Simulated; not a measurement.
# Birefringence of AgI

AgI, hexagonal, space group P6₃mc (No. 186); a = 4.590 Å and c = 7.520 Å. The run used LDA, from independent transitions between the bands, on a mesh of 9 × 9 × 4 k-points.

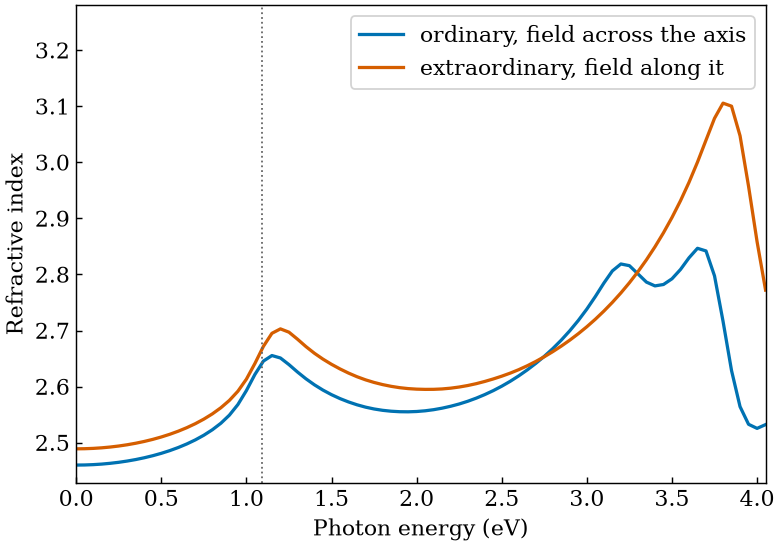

In this calculation the crystal is optically positive below the gap: light polarised along the optic axis sees the higher index, and the difference far below the gap is 0.029. At 1.0 eV, just below the smallest vertical gap on the mesh of 1.09 eV, it is 0.020. The dotted line marks that gap. Local fields are left out. They act differently on the two directions and can change the difference.

Small bumps, above all near the onset, can be left over from the k-mesh. Excitons, which would raise the index near the gap, are left out. Two errors of the gap work against each other: LDA as a rule makes it too small, and leaving out spin–orbit coupling, which is sizeable for I, as a rule makes it too large.

The run (SCF and optical response, LDA, AgI, 4 atoms, k-mesh 6×6×3, cutoff 420 eV, dense mesh 9×9×4) took 2.8 min on 4 threads of Arm Neoverse V1, shared host.
